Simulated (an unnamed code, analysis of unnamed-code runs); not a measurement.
# C (Fd-3m): SiV (split vacancy), q = 0

One charge state (0) of a complex in C (Fd-3m), run in a cell of 216 host atoms with 2 C taken out and 1 Si put in.

Calculated with the unnamed code; plane-wave PAW DFT, PBE; relaxation and single points of a defect supercell.

### 1. The starting structure

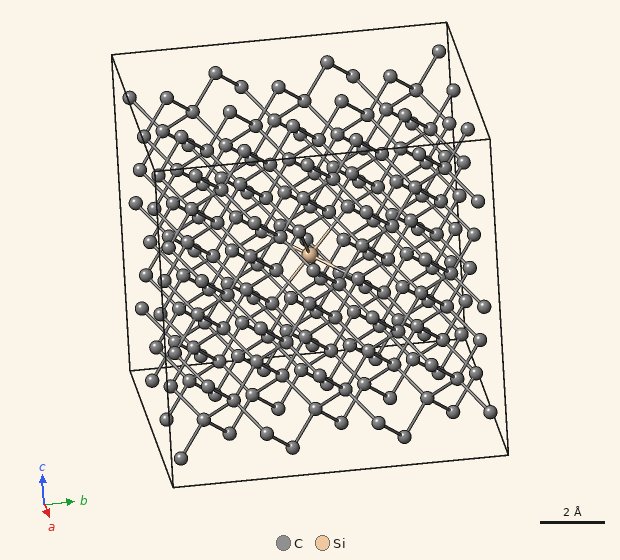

Start, viewed slightly off an axis; carbon grey, silicon light orange.

The cell holds 215 atoms: 214 C and 1 Si. Its edges and angles: a = 10.715 Å, b = 10.715 Å, c = 10.715 Å, α = 90.0°, β = 90.0°, γ = 90.0°. It derives from C (space group Fd-3m). Nearest the centre at fractional (0.375, 0.375, 0.375): Si215 at 0.00 Å, C16 at 1.95 Å, C78 at 1.95 Å, C31 at 1.95 Å, C107 at 1.95 Å, C106 at 1.95 Å, C105 at 1.95 Å, C36 at 2.64 Å.

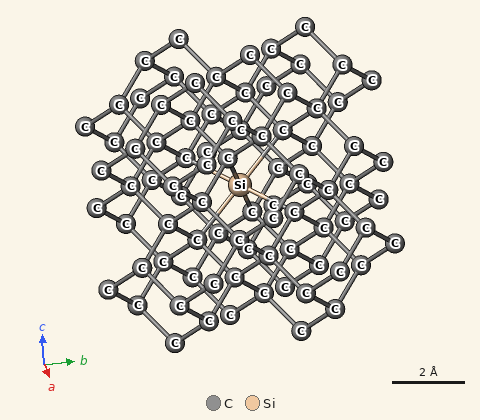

The atoms within 5 Å of the centre.

Screening for the image-charge correction: ε∞ = 5.85, ε0 = 5.85, from a response run on this crystal (DFPT, PBE) at that run's own cell.

The cell's shortest repeat is 10.7 Å.

Spin is on, and the cell's moment is fixed at 2 μB.

### 2. Relaxing the atoms, PBE

Random displacements of about 0.05 Å break the site symmetry at the start, so that the relaxation can reach a distorted minimum if there is one. Forces are taken at the zone centre alone. The moment is locked at 2 μB to get this spin state; other moments, where tried, are runs of their own.

Contents of q0_M2.relax_smeared/input.yaml:

```yaml
crystal:
  lattice:
    - [3.57156236, 0.0, 0.0]
    - [0.0, 3.57156236, 0.0]
    - [0.0, 0.0, 3.57156236]
  atoms:
    - { symbol: C, position: [0.0, 0.0, 0.0] }
    - { symbol: C, position: [0.0, 0.5, 0.5] }
    - { symbol: C, position: [0.5, 0.0, 0.5] }
    - { symbol: C, position: [0.5, 0.5, 0.0] }
    - { symbol: C, position: [0.25, 0.25, 0.25] }
    - { symbol: C, position: [0.25, 0.75, 0.75] }
    - { symbol: C, position: [0.75, 0.25, 0.75] }
    - { symbol: C, position: [0.75, 0.75, 0.25] }
  supercell: [3, 3, 3]
  defects:
    - { vacancy: 108 }
    - { vacancy: 104 }
    - { interstitial: { symbol: Si, position: [0.375, 0.375, 0.375] } }
basis:
  ecutwfc: 420
  xc_grid: 2
hamiltonian:
  xc: pbe
kpoints:
  mp_grid: { grid: [1, 1, 1] }
magnetization:
  spin_polarized: true
  initial_magnetization: 2
  spin_locking: { lock_magnetization: hard }
scf:
  occupations: { method: fermi_dirac, width: 0.01 }
  max_iter: 80
output:
  forces: true
  charged_corrections:
    epsilon: 5.85
    static_epsilon: 5.85
    defect_position: [0.375, 0.375, 0.375]
relax:
  f_tol: 0.01
  max_steps: 80
  random_displacement: { amplitude: 0.05, seed: 7 }
checkpoint:
  write: "../q0_M2.relax_smeared.run"
  compress: false
  write_wavefunctions: true
  write_every: 100000
```

The run is started by

```
dft run input.yaml --threads 4 --pin off --max-ram 18841MiB --backend cpu --events-out ev --progress --plain --runs-dir out
```

Numbers of over 12 decimals in the logs are rounded to 6 here.

Log:

```text
[... repeated set-up lines and file paths are left out, and long positions are rounded to six places ...]
Engine: dft, aarch64-unknown-linux-gnu
Pseudopotentials: kind: paw
Pseudopotential: C, paw, valence charge 4, recommended cutoff 420 eV (normal), C.paw
Pseudopotential: Si, paw, valence charge 4, recommended cutoff 420 eV (normal), Si.paw
Functional definition: PBE
  parameter kappa = 0.804
  parameter beta = 0.066725
  exchange = pbe_x(kappa = kappa, mu = beta*pi^2/3)
  correlation = pbe_c(beta = beta)
Crystal: 215 atoms, lattice volume = 1230.094 Å³
Basis set: ecut = 420 eV, 23871 PW (Γ), exchange–correlation on 144×144×144 points (8 copies of the dense FFT grid, shifted against one another)
Bands: 646, of which v1, the nominal top of the filled ones, is band 430 counted from 1 (429 counted from 0)
Symmetry: 1 space group operations
k-points: 1
Non-local potential: C, projectors of the file, l = 0: 2, l = 1: 2, l = 2: 1
Non-local potential: Si, projectors of the file, l = 0: 2, l = 1: 2, l = 2: 2
PAW form: soft (Blöchl's): semilocal exchange-correlation on the pseudo side does not see the compensation charge
PAW one-centre angular grid: C, 110 points (default); XC on 64 Gauss nodes
PAW one-centre angular grid: Si, 110 points (default); XC on 64 Gauss nodes
Initial density: superposition of atomic densities (chi_scale 0.1, normalization cell, long waves kept (reshape's long-wave potential 0.18 eV rms))
Starting moments: Σ|m| = 2 μB on 215 of 215 sites
Initial wavefunctions: pseudopotential atomic-orbital guess
Functional: x = pbe(κ = 0.804, μ = 0.219515), c = pbe(β = 0.066725)
SCF iter   1: F=—  HF=-54344.382103 eV  |F-HF|=—  |Δ(HF+E_count)|=         —  Δρ=7.06e-2 (↑7.06e-2 ↓6.96e-2)  dr2=1.80e2  dr2_m=3.48e-2  M=2.000 μB ∫|m|=2.001 μB  β_m=0.30  ethr=3.10e-3  ⟨swp⟩=5.0  Hψ=5284  notcnv=0  defer=224
preconditioner: auto → Resta (q_TF=auto, 2.570 Å⁻¹)  ε∞=4.4  [insulator: Δε(μ)=0.218 eV  Ē_g=16.921 eV  σ=0.010 eV  W_gap=1.00  n_scr=364 (ndim 8)  ℏωp=31.0 eV  f_vac=0.000  D(μ)=0.00/eV (n_scr^D=0)  ε∞_Penn≈4.4]
spin=Collinear: Resta preconditioning applied to the charge; magnetization (m = ρ↑ − ρ↓) channel mixes plain (no charge-response kernel on spin).
SCF iter   2: F=—  HF=-54317.731115 eV  |F-HF|=—  |Δ(HF+E_count)|=    2.67e1  Δρ=5.14e-2 (↑5.14e-2 ↓5.07e-2)  dr2=9.38e1  dr2_m=8.81e-2  M=2.000 μB ∫|m|=2.011 μB  β_m=0.65  ethr=3.10e-3  ⟨swp⟩=3.0  Hψ=2360  notcnv=0  defer=418
SCF iter   3: F=—  HF=-54288.321215 eV  |F-HF|=—  |Δ(HF+E_count)|=    2.94e1  Δρ=6.79e-3 (↑5.51e-3 ↓6.79e-3)  dr2=2.85e0  dr2_m=2.78e-2  M=2.000 μB ∫|m|=2.123 μB  β_m=0.61  ethr=3.10e-3  ⟨swp⟩=2.0  Hψ=1748  notcnv=0  defer=418
SCF iter   4: F=—  HF=-54288.216591 eV  |F-HF|=—  |Δ(HF+E_count)|=   1.05e-1  Δρ=2.63e-3 (↑2.62e-3 ↓2.63e-3)  dr2=1.40e-1  dr2_m=6.67e-4  M=2.000 μB ∫|m|=2.133 μB  β_m=0.81  ethr=3.31e-4  ⟨swp⟩=2.0  Hψ=1558  notcnv=0  defer=418
SCF iter   5: F=—  HF=-54288.457478 eV  |F-HF|=—  |Δ(HF+E_count)|=   2.41e-1  Δρ=4.58e-4 (↑4.14e-4 ↓4.58e-4)  dr2=6.35e-3  dr2_m=1.03e-4  M=2.000 μB ∫|m|=2.139 μB  β_m=0.81  ethr=1.63e-5  ⟨swp⟩=2.5  Hψ=1753  notcnv=0  defer=418
SCF iter   6: F=—  HF=-54288.462032 eV  |F-HF|=—  |Δ(HF+E_count)|=   4.55e-3  Δρ=1.57e-4 (↑1.08e-4 ↓1.57e-4)  dr2=9.28e-4  dr2_m=2.60e-5  M=2.000 μB ∫|m|=2.141 μB  β_m=0.75  ethr=7.39e-7  ⟨swp⟩=2.0  Hψ=1748  notcnv=0  defer=418
SCF iter   7: F=—  HF=-54288.464117 eV  |F-HF|=—  |Δ(HF+E_count)|=   2.08e-3  Δρ=5.05e-5 (↑3.46e-5 ↓5.05e-5)  dr2=6.87e-5  dr2_m=4.55e-6  M=2.000 μB ∫|m|=2.142 μB  β_m=0.78  ethr=1.08e-7  ⟨swp⟩=2.0  Hψ=1663  notcnv=0  defer=418
SCF iter   8: F=—  HF=-54288.464169 eV  |F-HF|=—  |Δ(HF+E_count)|=   5.22e-5  Δρ=1.45e-5 (↑1.25e-5 ↓1.45e-5)  dr2=5.77e-6  dr2_m=4.47e-7  M=2.000 μB ∫|m|=2.143 μB  β_m=0.79  ethr=7.98e-9  ⟨swp⟩=2.0  Hψ=1734  notcnv=0  defer=418
SCF iter   9: F=—  HF=-54288.464174 eV  |F-HF|=—  |Δ(HF+E_count)|=   5.12e-6  Δρ=2.77e-6 (↑2.52e-6 ↓2.77e-6)  dr2=1.69e-7  dr2_m=2.53e-8  M=2.000 μB ∫|m|=2.143 μB  β_m=0.80  ethr=2.91e-10  ⟨swp⟩=3.0  Hψ=2984  notcnv=0
SCF iter  10: F=-54288.464175 eV  HF=-54288.464175 eV  |F-HF|=7.84e-9  |Δ(HF+E_count)|=   1.74e-7  Δρ=7.95e-7 (↑7.40e-7 ↓7.95e-7)  dr2=1.19e-8  dr2_m=3.20e-9  M=2.000 μB ∫|m|=2.143 μB  ethr=1.96e-11  ⟨swp⟩=2.0  Hψ=2160  notcnv=0
SCF 1 converged in 10 iterations: F = -54288.464175 eV  dr2 = 1.19e-8
  greatest PAW one-centre occupation: 0.659 electrons in one spin orbital (limit 2), on the C atom at site 30 (counted from 0), in its partial waves of l = 0
relax step   1: F+E_penalty+E_count = -54288.46417457 eV  Δ(F+E_penalty+E_count) = +0.000e0 eV  max|allowed force component| = 4.214e0 eV/Å  Δτ_max = 0.0000 Å  (10 SCF iters, dr2 threshold 2.50e-6 eV, accepted)
[... the SCF cycles and remarks between the steps are left out from here to the last step ...]
relax step   2: F+E_penalty+E_count = -54298.95087493 eV  Δ(F+E_penalty+E_count) = -1.049e1 eV  max|allowed force component| = 2.076e0 eV/Å  Δτ_max = 0.1435 Å  (6 SCF iters, dr2 threshold 1.00e-4 eV, accepted)
relax step   3: F+E_penalty+E_count = -54301.55480706 eV  Δ(F+E_penalty+E_count) = -2.604e0 eV  max|allowed force component| = 2.022e-1 eV/Å  Δτ_max = 0.0561 Å  (5 SCF iters, dr2 threshold 1.00e-4 eV, accepted)
relax step   4: F+E_penalty+E_count = -54301.56326189 eV  Δ(F+E_penalty+E_count) = -8.455e-3 eV  max|allowed force component| = 3.746e-2 eV/Å  Δτ_max = 0.0080 Å  (6 SCF iters, dr2 threshold 2.55e-6 eV, accepted)
SCF iter   1: F=—  HF=-54301.561669 eV  |F-HF|=—  |Δ(HF+E_count)|=         —  Δρ=7.21e-5 (↑7.21e-5 ↓7.14e-5)  dr2=1.46e-4  dr2_m=2.45e-6  M=2.000 μB ∫|m|=2.143 μB  β_m=0.30  ethr=2.82e-7  ⟨swp⟩=4.0  Hψ=2942  notcnv=0  defer=418
SCF iter   2: F=—  HF=-54301.561620 eV  |F-HF|=—  |Δ(HF+E_count)|=   4.89e-5  Δρ=5.06e-5 (↑5.06e-5 ↓4.91e-5)  dr2=6.34e-5  dr2_m=1.18e-6  M=2.000 μB ∫|m|=2.143 μB  β_m=0.60  ethr=1.70e-8  ⟨swp⟩=1.5  Hψ=1488  notcnv=0  defer=418
SCF iter   3: F=—  HF=-54301.563631 eV  |F-HF|=—  |Δ(HF+E_count)|=   2.01e-3  Δρ=7.27e-6 (↑6.88e-6 ↓7.27e-6)  dr2=1.26e-6  dr2_m=4.76e-8  M=2.000 μB ∫|m|=2.143 μB  β_m=0.63  ethr=7.37e-9  ⟨swp⟩=2.0  Hψ=1631  notcnv=0  defer=418
iter 4 did not close the SCF: its close was put off for a magnetic moment that had not settled (scf_convergence_deferred on its scf_iter line)
SCF iter   4: F=-54301.563631 eV  HF=-54301.563631 eV  |F-HF|=8.13e-9  |Δ(HF+E_count)|=   6.71e-8  Δρ=1.74e-6 (↑1.62e-6 ↓1.74e-6)  dr2=6.43e-8  dr2_m=3.07e-9  M=2.000 μB ∫|m|=2.143 μB  β_m=0.76  ethr=1.16e-11  ⟨swp⟩=2.0  Hψ=3883  notcnv=0
SCF iter   5: F=-54301.563631 eV  HF=-54301.563631 eV  |F-HF|=1.83e-9  |Δ(HF+E_count)|=   1.94e-8  Δρ=4.68e-7 (↑3.84e-7 ↓4.68e-7)  dr2=7.09e-9  dr2_m=3.42e-10  M=2.000 μB ∫|m|=2.143 μB  ethr=7.47e-12  ⟨swp⟩=1.0  Hψ=2878  notcnv=0
SCF 5 converged in 5 iterations: F = -54301.563631 eV  dr2 = 7.09e-9
relax step   5: F+E_penalty+E_count = -54301.56363144 eV  Δ(F+E_penalty+E_count) = -3.696e-4 eV  max|allowed force component| = 1.993e-3 eV/Å  Δτ_max = 0.0017 Å  (5 SCF iters, accepted)
NSCF: frozen V_eff on 1 k-points
the band table was solved once a step of the walk had ended and its energy, with any forces and stress, was formed, with the checks that follow a solve (5491 applications of the Hamiltonian). They found nothing against the state; [...]
SCF converged after 5 iterations
Magnetization: 2.0000 μB (431.0000 up, 429.0000 down)
Absolute magnetization: 2.1478 μB (∫|ρ↑−ρ↓|, with the PAW one-centre terms)
Spin contamination: 0.0031 ħ² per cell (⟨S²⟩ above its minimum at these occupations)
Per-site moments (μB) at R_I (Å): [(0.00110426, 0.637448), (0.000355154, 0.636624), (0.00035515, 0.636623), [... 212 left out ...]
Free energy (F): -54301.563631 eV
Harris-Foulkes:  -54301.563631 eV  (|F-HF|=1.83e-9)
Internal energy: -54301.563631 eV  (E = F + TS)
E sigma→0 (E₀):  -54301.563631 eV
Fermi energy:    13.933515 (↑ 15.572383, ↓ 13.613388) eV
--- Per-component energies (eV) ---
  E_band       = 3702.412859
  E_kinetic    = 19775.746948
  E_local      = -13352.790102  (includes V_loc(G=0)·N_el)
  E_nonlocal   = 5726.324667
  E_hartree    = 2981.727929
  E_xc         = -10476.231634
  E_vxc        = -12983.851579  (∫ρ·V_xc dr)
  E_paw        = -21744.804496  (= ΣΔE_a)
  E_vpaw       = -1426.474899  (= ΣTr[D̂ρ^β])
  E_aug_tail   = 0.001924  (compensation charges beyond the density's cutoff)
  E_ewald      = -37211.538867
  E_smearing   = -0.000000  (= −TS)
  E_closure    = -0.000000  (closes the sum)
  Σ components = -54301.563631   (vs F -54301.563631, Δ=0.00e0)
--- Forces (eV/Å), atoms counted from 1 ---
  atom   1  C      0.00028594     0.00028920     0.00016537
  atom   2  C      0.00074656     0.00013847     0.00007792
  [... 13 atoms left out ...]
  atom  16  C      0.00070623    -0.00025427     0.00158860
  [... 14 atoms left out ...]
  atom  31  C      0.00033471     0.00199333     0.00028486
  [... 4 atoms left out ...]
  atom  36  C     -0.00011384     0.00024079     0.00071121
  [... 41 atoms left out ...]
  atom  78  C      0.00068448     0.00051508     0.00143728
  [... 3 atoms left out ...]
  atom  82  C      0.00121548    -0.00082888     0.00007584
  [... 15 atoms left out ...]
  atom  98  C      0.00030653     0.00015708    -0.00011270
  [... 6 atoms left out ...]
  atom 105  C     -0.00190648    -0.00028667     0.00096311
  atom 106  C      0.00013175    -0.00172080     0.00097992
  atom 107  C      0.00086039    -0.00007867    -0.00137804
  [... 107 atoms left out ...]
  atom 215  Si    -0.00068858    -0.00158025    -0.00024665
  max |Σ_I F_I| component: 1.82e-5 eV/Å
--- Band table (eV) ---
  k-point 0 ↑: bands = ["-8.1974", "-7.2252", "-7.2252", "-7.2090", [... 638 left out ...] "23.8851", "23.8920", "23.8920", "23.8989"]
  k-point 0 ↓: bands = ["-8.1888", "-7.2139", "-7.2139", "-7.2036", [... 638 left out ...] "23.8905", "23.8991", "23.8991", "23.9045"]
--- Relaxed structure (5 steps of the walk, 5 accepted, 0 SCFs on fresh bases) ---
  F+E_penalty+E_count = -54301.56363144 eV   max|allowed force component| = 1.993e-3 eV/Å
  atoms:
    - { symbol: C, position: [0.000759, 0.000751, 0.000637] }
    - { symbol: C, position: [0.001816, 0.167882, 0.167768] }
    [... 13 atoms left out ...]
    - { symbol: C, position: [0.249114, 0.249110, 0.426870] }
    [... 14 atoms left out ...]
    - { symbol: C, position: [0.249114, 0.426984, 0.248990] }
    [... 4 atoms left out ...]
    - { symbol: C, position: [0.164511, 0.503816, 0.333131] }
    [... 41 atoms left out ...]
    - { symbol: C, position: [0.426998, 0.249107, 0.248987] }
    [... 3 atoms left out ...]
    - { symbol: C, position: [0.333254, 0.164506, 0.503701] }
    [... 15 atoms left out ...]
    - { symbol: C, position: [0.333256, 0.503817, 0.164387] }
    [... 6 atoms left out ...]
    - { symbol: C, position: [0.323379, 0.501248, 0.501129] }
    - { symbol: C, position: [0.501257, 0.323370, 0.501129] }
    - { symbol: C, position: [0.501256, 0.501249, 0.323254] }
    [... 107 atoms left out ...]
    - { symbol: Si, position: [0.375195, 0.375189, 0.375067] }
```

It took 3.6 min on 4 threads of Arm Neoverse V2, shared host; peak memory 4.6 GiB; 14 min of CPU time.

Step by step:

```
step  energy less that of the first step (eV)  largest force component (eV/Å)
   1                                   0.0000                          4.2137
   2                                 -10.4867                          2.0760
   3                                 -13.0906                          0.2022
   4                                 -13.0991                          0.0375
   5                                 -13.0995                          0.0020
```

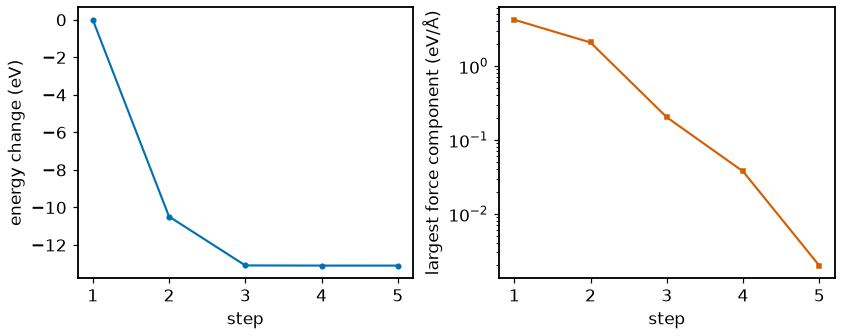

Energy and largest force along the relaxation.

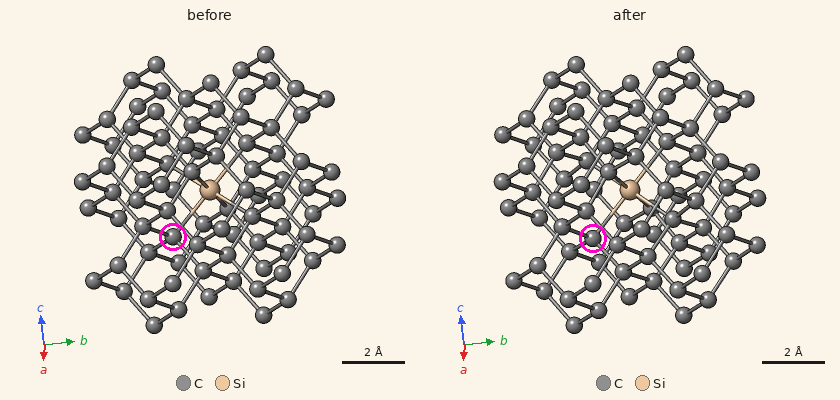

Before and after: the atoms that start within 5 Å of the centre. C78, which moves most, is ringed if it is among them.

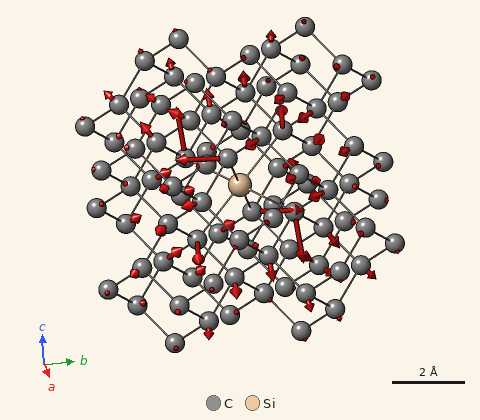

Displacements in the relaxation from the typed sites near the centre, exaggerated, the mean shift taken out; the longest in the cell stands for 0.11 Å.

The atoms that moved most (Å, from the sites as typed, ahead of the random displacement, the mean shift of all atoms taken out):

```
atom      dx      dy      dz  length
 C78   0.109  -0.011  -0.012   0.110
C107   0.011   0.011  -0.109   0.110
C106   0.011  -0.109   0.011   0.110
 C16  -0.011  -0.011   0.109   0.110
 C31  -0.011   0.109  -0.011   0.110
C105  -0.109   0.011   0.011   0.110
C108  -0.027  -0.033  -0.033   0.054
 C12   0.033   0.033   0.027   0.054
```

The largest force component ends at 0.0020 eV/Å, within the tolerance of 0.01 eV/Å. The energy fell by 13.10 eV, counted from the randomly displaced start.

Neighbours of the ideal centre at the end:

```
 atom  distance (Å)
Si215         0.003
  C16         1.987
  C31         1.988
  C78         1.988
 C105         1.991
 C106         1.991
 C107         1.992
  C35         2.681
  C82         2.681
  C36         2.682
  C84         2.682
  C39         2.683
  C86         2.683
  C98         2.683
  C99         2.683
  C40         2.683
```

Neighbours of the added atoms: Si215: C107 1.99, C105 1.99, C106 1.99 Å.

(Continued in part 2 of 2.)

[Logs are printed without paths, hosts, clocks, repeated set-up lines and the standing remarks that a program may print on its own settings, such as how far it seeks lower states.]

[Hosts, paths, dates, database ids (printed as entryN), source tags and the programs' standing remarks are cut or masked in the printed files.]

[A defect's name tells the site on which it was built; relaxed atoms can leave that site.]

[For some hosts the program warned that the k-mesh of the response run may be too coarse for force constants and the static dielectric constant; such warnings are not shown here.]
